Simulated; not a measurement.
# Optical absorption of Cu₂O by r²SCAN, PBE and LDA

Cuprite (Cu₂O), space group Pn3̄m (No. 224), a = 4.260 Å. The same cell was run with r²SCAN, PBE and LDA on 6 × 6 × 6 k-points with the bands interpolated in between, for independent particles. The plot shows ε₂.

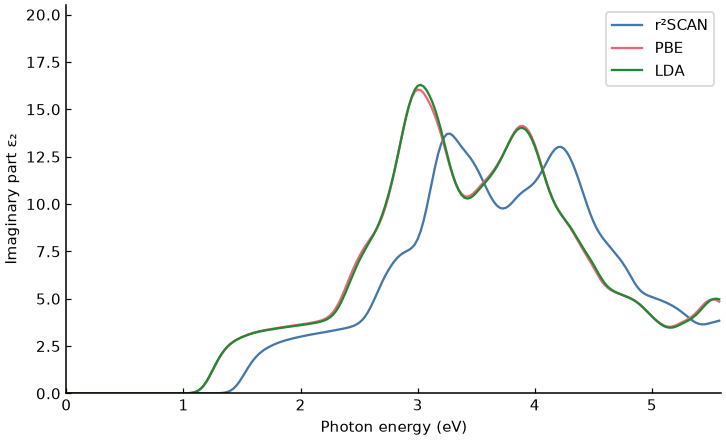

| functional | smallest vertical gap (eV) | ε∞ |
| --- | --- | --- |
| r²SCAN | 0.77 | 8.34 |
| PBE | 0.53 | 9.58 |
| LDA | 0.53 | 9.59 |

r²SCAN opens the widest vertical gap, 0.77 eV, 0.24 eV more than PBE, and has the lowest ε∞. The attraction between electron and hole is left out; it would move strength to lower energies. Local fields are left out. All of these functionals as a rule give too small a gap.

Unless a measurement is named, the values are calculated.

Wall times of the underlying runs (SCF, optical response and bands, Cu2O, 6 atoms, k-mesh 5×5×5, dense mesh 6×6×6), all on 4 threads of Arm Neoverse V2, shared host:

| level | cutoff | wall time |
| --- | --- | --- |
| LDA | 420 eV | 23 s |
| r2SCAN | 500 eV | 32 s |
| PBE | 420 eV | 22 s |
